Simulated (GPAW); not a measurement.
# A spectrum of AlN on a coarse and a fine mesh

AlN (space group F4̄3m, No. 216), a = 4.368 Å. Two runs with PBE in GPAW differ in the mesh of k-points. The plot shows ε₂, with Lorentzian lines of 0.30 eV full width. The finer run also keeps more bands (23 against 17), which lie too high to show in the plot.

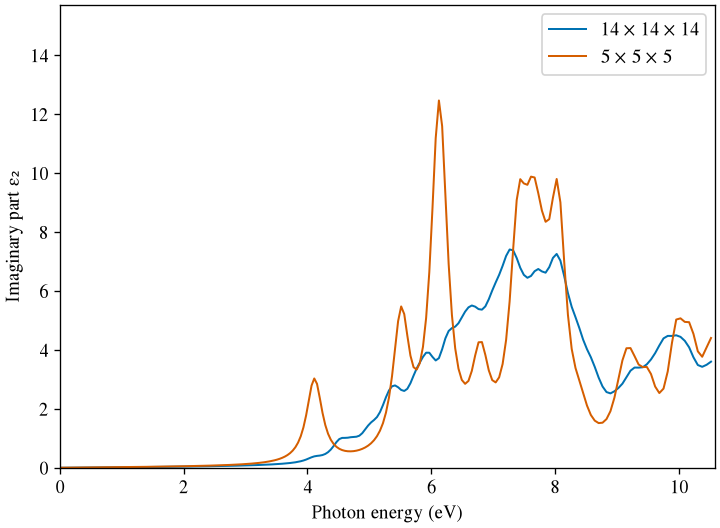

The two curves differ by up to 70 % of the tallest peak. The coarse mesh has peaks at 4.1, 5.5 and 6.1 eV where the fine one gives less than two thirds of the height. With few points each transition shows as a line of its own, so such peaks belong largely to the sampling, not to the crystal.

This is not the usual form of AlN, which has the space group P6₃mc.

Values given without a source come from calculations.

Measured cost of this study's runs, whether or not they are used above (GPAW, PBE, AlN, 2 atoms, cutoff 500 eV), all on 1 thread of Arm Neoverse V1, shared host:

| run | k-mesh | local-field cutoff | wall time |
| --- | --- | --- | --- |
| SCF | 9×9×9 | – | 3.7 s |
| states at fixed density | 14×14×14 | – | 21 s |
| dielectric function | 14×14×14 | 60 eV | 3.8 s |
| states at fixed density | 5×5×5 | – | 2.5 s |
| dielectric function | 5×5×5 | 60 eV | 1.6 s |

Each time is that of one step. Some steps read the files of earlier runs, which need not all be listed here.
